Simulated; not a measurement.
# Cost against accuracy in the optics of MnS2 (model structure)

Settings are changed, step by step, from a base run on MnS2 (model structure). The structure is a model built here, which may or may not match a known phase.

Main program and level: unnamed code; DFT, PBE+U, plane-wave PAW, default files, scalar-relativistic, independent-particle optical response without local fields.

## (1) The structure

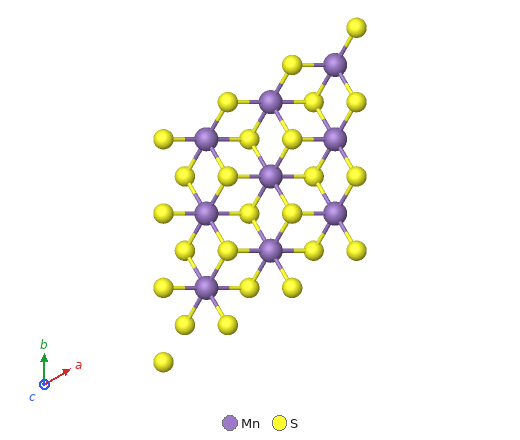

The starting structure, seen from above (manganese light purple, sulfur yellow). 3×3×1 cells are drawn. Bonds to atoms that aren't drawn are left out. Some periodic images of atoms are drawn too.

The cell holds 3 atoms: 1 Mn and 2 S. Cell: a = 3.597 Å, b = 3.597 Å, c = 28.577 Å, α = 90.0°, β = 90.0°, γ = 60.0°. All O replaced by S in a single layer of MnO2. Vacuum lies along c. The height across the vacuum is the one that the program set for its solve, not the one typed.

## (2) Relaxation

Spectra hang on bond lengths, so the cell is first brought to its minimum.

This step: DFT, PBE+U, plane-wave PAW, default files, scalar-relativistic, relaxation.

input.yaml

```yaml
crystal:
  lattice:
    - [3.59691489, 0.0, 0.0]
    - [1.79845744, 3.11501967, 0.0]
    - [0.0, 0.0, 17.89689073]
  atoms:
    - { symbol: Mn, position: [0.66666667, 0.66666667, 0.5], spin: 4.0 }
    - { symbol: S, position: [0.0, 0.0, 0.56672283] }
    - { symbol: S, position: [0.33333333, 0.33333333, 0.43327717] }
  periodic: [true, true, false]
magnetization:
  spin_polarized: true
kpoints:
  mp_grid: { grid: [9, 9, 1] }
scf:
  occupations: { method: fermi_dirac, width: 0.05 }
hamiltonian:
  xc: pbe
  pseudopotentials: { kind: paw }
  hubbard: [{ species: Mn, l: d, u_eff: 3.9 }]
output:
  forces: true
  stress: true
relax:
  f_tol: 0.02
  max_steps: 50
  cell: {}
```

Command:

```
$ dft run input.yaml --threads 4 --pin off --max-ram 8192MiB --backend cpu --events-out ev --progress --plain --runs-dir out
```

Numbers of over 12 decimals in the logs are rounded to 6 here.

The program printed:

```text
[...]
cell:  # Å, volume = 302.6741 Å³
    - [3.497177, 2.806705386697622e-9, 0]
    - [1.748589, 3.028644, 0]
    - [0, 0, 28.576525]
  atoms:
    - { symbol: Mn, position: [0.666667, 0.666667, 0.313140] }
    - { symbol: S, position: [4.039880894032767e-18, 0, 0.358893] }
    - { symbol: S, position: [0.333333, 0.333333, 0.267386] }
[key lines of the parts left out:]
SCF converged after 8 iterations
Magnetization: 3.0000 μB (15.0000 up, 12.0000 down)
Free energy (F): -5702.443856 eV
Fermi energy:    -5.878209 eV
P = ½ c Tr σ = -0.0254 N/m
```

Wall time 12 s (4 threads of Intel Xeon 6975P-C (Granite Rapids), shared host); peak memory 0.79 GiB.

With the open boundary the program solves in a cell lengthened to 28.6 Å along the normal; volumes below are of that cell.

The steps of the relaxation:

| step | energy less that of the first step (eV) | largest force component (eV/Å) | volume (Å³) |
| --- | --- | --- | --- |
| 1 | 0.0000 | 0.6209 | 320.18 |
| 2 | -0.0733 | 0.0691 | 308.33 |
| 3 | -0.0763 | 0.0595 | 305.52 |
| 4 | -0.0781 | 0.0182 | 302.67 |
| 5* | -0.0776 | 0.0180 | 302.67 |
| 5* | -0.0776 | 0.0180 | 302.67 |

Relaxation steps marked * repeat the geometry before them on a plane-wave basis chosen anew for their cell, so energy and pressure can jump there.

Forces are held to the 12 operations that the run works with; a distortion that breaks them can't arise in this run.

| cell as run | before | after | change |
| --- | --- | --- | --- |
| a (Å) | 3.597 | 3.497 | -2.8 % |
| b (Å) | 3.597 | 3.497 | -2.8 % |

The atoms that moved most (Å, along periodic axes as changes of fractional coordinates times the final cell, across vacuum about the mean position):

| atom | dx | dy | dz | length |
| --- | --- | --- | --- | --- |
| S3 | 0.000 | 0.000 | -0.113 | 0.113 |
| S2 | 0.000 | 0.000 | 0.113 | 0.113 |

Final coordinates:

```xyz
3
Lattice="3.4972 0.0000 0.0000 1.7486 3.0286 0.0000 0.0000 0.0000 28.5765" Properties=species:S:1:pos:R:3
Mn    3.4972    2.0191    8.9484
S     0.0000    0.0000   10.2559
S     1.7486    1.0095    7.6410
```

The relaxation ends with a largest force component of 0.018 eV/Å.

## (3) Spectrum

With the density converged, the vertical transitions are summed over the zone.

This step: DFT, PBE+U, plane-wave PAW, default files, scalar-relativistic, independent-particle optical response without local fields.

input.yaml, the sections that differ from step 2:

```yaml
crystal:
  lattice:
    - [3.4971771198, 2.8e-09, 0.0]
    - [1.7485885575, 3.0286442287, 0.0]
    - [0.0, 0.0, 17.61]
  atoms:
    - { symbol: Mn, position: [0.6666666667, 0.6666666667, 0.5], spin: 4.0 }
    - { symbol: S, position: [0.0, 0.0, 0.5742464833] }
    - { symbol: S, position: [0.3333333333, 0.3333333333, 0.4257535167] }
scf:
  occupations: { method: gaussian, width: 0.02 }
output:
  optics:
    e_range: [0, 10]
    de: 0.05
    sigma: 0.1
    nscf_kmesh: { grid: [15, 15, 1] }
    bands: { spectra_wanted_up_to: 10 }
# magnetization, kpoints, hamiltonian: as in step 2
# relax: removed
```

The program printed:

```text
[...]
Crystal: 3 atoms, lattice volume = 186.520 Å³
Basis set: ecut = 420 eV, 3629 PW (Γ)
Bands: 20, of which v1, the nominal top of the filled ones, is band 14 counted from 1 (13 counted from 0)
[...]
k-points: 12 of 81
[...]
SCF 1 converged in 24 iterations: F = -5702.442854 eV  dr2 = 1.24e-12
[...]
SCF converged after 24 iterations
Magnetization: 3.0000 μB (15.0000 up, 12.0000 down)
[...]
Free energy (F): -5702.442854 eV
[...]
Fermi energy:    -1.761885 eV
[...]
(head of the table of spectra)
# eps_inf(xx yy zz) = 10.026426 10.026426 3.798002
# eps_inf_bands = all
# eps_inf_summed_bands(xx yy zz) = 9.995845 9.995845 3.765278
# eps_inf_completed(xx yy zz) = 10.026426 10.026426 3.798002
# k_sum = mesh_cells
# eps2_relative_error = 0.0005
# eps_inf_relative_error = 0.0040
# f_sum_n_eff(xx yy zz) = 14.994182 14.994182 14.838836 of n_electrons = 27.000000
# f_sum_n_eff_momentum_only(xx yy zz) = 15.282157 15.282157 15.271118
# n_bands = 37
# n_bands_set_by = photon_energy
# valid_up_to_ev = 15.274834
# evaluated_top_ev = 99.500000
# all_electron_strengths = true
# band_completion = completed
# lanczos_steps = 8
# wanted_up_to_ev = 10.000000
# change_inside_cells = 0.0009 (estimated)
```

Elapsed: 15 s, on 4 threads; peak memory 1.2 GiB.

This step gave:

| Property | Result |
| --- | --- |
| magnetization | 3.000 μB |
| absolute magnetization | 4.773 μB |
| site moments | 3.608, -0.3223, -0.3223 μB |
| static polarisability along x | 12.65 Å |
| onset (0.5 % absorbance, or the direct gap if higher) | 0.6073 eV |
| strongest absorbance peak | 9.627 eV |
| peak absorbance | 12.59 % |
| least direct gap on the mesh | 0.6073 eV |
| bands summed | 37 |
| spectra valid up to | 15.27 eV |
| program's estimate of the k-sum error in Im epsilon | 0.05 % |
| electrons in the f-sum | 14.99 |

The absorbance of the free sheet, E ∥ x or y has structure finer than the step of the table below, so its rows give means over 0.5 eV, whole bins alone (the curve runs from 0 to 10 eV). Peaks (eV: height): 1.05: 10.1, 2.60: 7.74, 3.75: 11.8, 5.40: 8.01, 7.10: 9.04, 9.65: 12.5.

Absorbance of the free sheet, E ∥ x or y against photon energy; means over each step:

| photon energy (eV) | absorbance of the free sheet, E ∥ x or y (%) |
| --- | --- |
| 0.5 | 1.85 |
| 1.0 | 8.85 |
| 1.5 | 6.34 |
| 2.0 | 5.33 |
| 2.5 | 7.09 |
| 3.0 | 5.59 |
| 3.5 | 6.37 |
| 4.0 | 9.52 |
| 4.5 | 7.09 |
| 5.0 | 5.85 |
| 5.5 | 6.74 |
| 6.0 | 4.24 |
| 6.5 | 2.88 |
| 7.0 | 6.61 |
| 7.5 | 6.89 |
| 8.0 | 7.71 |
| 8.5 | 9.40 |
| 9.0 | 10.7 |
| 9.5 | 11.7 |

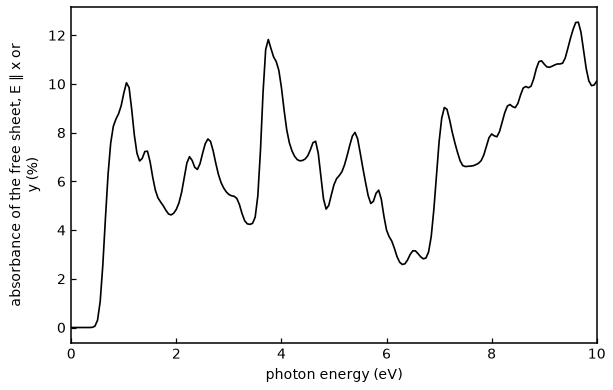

Absorbance of the free sheet, E ∥ x or y, plotted against photon energy.

## (4) Cutoff, 600 eV

The plane-wave cutoff bounds the basis of the wave functions.

Changes to input.yaml since step 3:

```diff
@@ -19,2 +19,4 @@
   hubbard: [{ species: Mn, l: d, u_eff: 3.9 }]
+basis:
+  ecutwfc: 600
 output:
```

The program printed:

```text
[...]
Crystal: 3 atoms, lattice volume = 186.520 Å³
Basis set: ecut = 600 eV, 6137 PW (Γ)
Bands: 20, of which v1, the nominal top of the filled ones, is band 14 counted from 1 (13 counted from 0)
[...]
k-points: 12 of 81
[...]
SCF 1 converged in 24 iterations: F = -5702.446799 eV  dr2 = 4.87e-13
[...]
SCF converged after 24 iterations
Magnetization: 3.0000 μB (15.0000 up, 12.0000 down)
[...]
Free energy (F): -5702.446799 eV
[...]
Fermi energy:    -1.762072 eV
[...]
(head of the table of spectra)
# eps_inf(xx yy zz) = 10.033561 10.033561 3.798264
# eps_inf_bands = all
# eps_inf_summed_bands(xx yy zz) = 10.002936 10.002936 3.765488
# eps_inf_completed(xx yy zz) = 10.033561 10.033561 3.798264
# k_sum = mesh_cells
# eps2_relative_error = 0.0005
# eps_inf_relative_error = 0.0039
# f_sum_n_eff(xx yy zz) = 14.993012 14.993012 14.837701 of n_electrons = 27.000000
# f_sum_n_eff_momentum_only(xx yy zz) = 15.282818 15.282818 15.271737
# n_bands = 37
# n_bands_set_by = photon_energy
# valid_up_to_ev = 15.274474
# evaluated_top_ev = 99.500000
# all_electron_strengths = true
# band_completion = completed
# lanczos_steps = 10
# wanted_up_to_ev = 10.000000
# change_inside_cells = 0.0009 (estimated)
```

It took 26 s on 4 threads; peak memory 1.4 GiB.

This step gave:

| Property | Result |
| --- | --- |
| absolute magnetization | 4.775 μB |
| site moments | 3.609, -0.3225, -0.3225 μB |
| static polarisability along x | 12.66 Å |
| onset (0.5 % absorbance, or the direct gap if higher) | 0.6067 eV |
| peak absorbance | 12.58 % |
| least direct gap on the mesh | 0.6067 eV |

The absorbance of the free sheet has structure finer than the step of the table below, so its rows give means over 0.5 eV, whole bins alone (the curve runs from 0 to 10 eV). Peaks (eV: height): base run 1.05: 10.1, 2.60: 7.74, 3.75: 11.8, 5.40: 8.01, 7.10: 9.04, 9.65: 12.5; cutoff, 600 eV 1.05: 10.1, 2.60: 7.74, 3.75: 11.8, 5.40: 8.00, 7.10: 9.05, 9.65: 12.5.

The runs together. The absorbance of the free sheet by photon energy; means over each step:

| photon energy (eV) | base run (%) | cutoff, 600 eV (%) |
| --- | --- | --- |
| 0.5 | 1.85 | 1.86 |
| 1.0 | 8.85 | 8.85 |
| 1.5 | 6.34 | 6.34 |
| 2.0 | 5.33 | 5.33 |
| 2.5 | 7.09 | 7.08 |
| 3.0 | 5.59 | 5.58 |
| 3.5 | 6.37 | 6.34 |
| 4.0 | 9.52 | 9.54 |
| 4.5 | 7.09 | 7.09 |
| 5.0 | 5.85 | 5.86 |
| 5.5 | 6.74 | 6.74 |
| 6.0 | 4.24 | 4.24 |
| 6.5 | 2.88 | 2.88 |
| 7.0 | 6.61 | 6.61 |
| 7.5 | 6.89 | 6.89 |
| 8.0 | 7.71 | 7.71 |
| 8.5 | 9.40 | 9.41 |
| 9.0 | 10.7 | 10.7 |
| 9.5 | 11.7 | 11.7 |

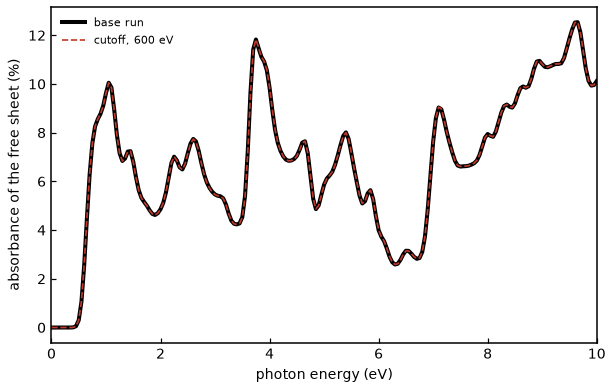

Absorbance of the free sheet against photon energy.

The static polarisability hardly moves (12.65 to 12.66 Å), the least direct gap stays at 0.607 eV and the onset stays at 0.607 eV, at 1.7 times the base run's time.

## (5) Summary of results

```
static polarisability along x                         : 12.6 Å
onset (0.5 % absorbance, or the direct gap if higher) : 0.607 eV
strongest absorbance peak                             : 9.63 eV
peak absorbance                                       : 12.6 %
```

The static polarisability changes by under 1 % in “cutoff, 600 eV”. Lines 0.1 eV wide carry a tail of absorption under the direct gap, past the threshold already at 0.51 eV. Excitons and phonon-assisted transitions are missing, and so are local fields. In the base run ε includes the program's bounded estimate of what the bands above those summed add. The magnetic state comes from one start and need not be the lowest. In the base run the cell is 17.6 Å high, and the in-plane polarisability is (ε − 1) times that height over 4π; a run in another cell uses its own height.

[Logs are printed without paths, hosts, clocks, repeated set-up lines and the standing remarks that a program may print on its own settings, such as how far it seeks lower states.]

[Hosts, paths, dates, database ids (printed as entryN), source tags and the programs' standing remarks are cut or masked in the printed files.]
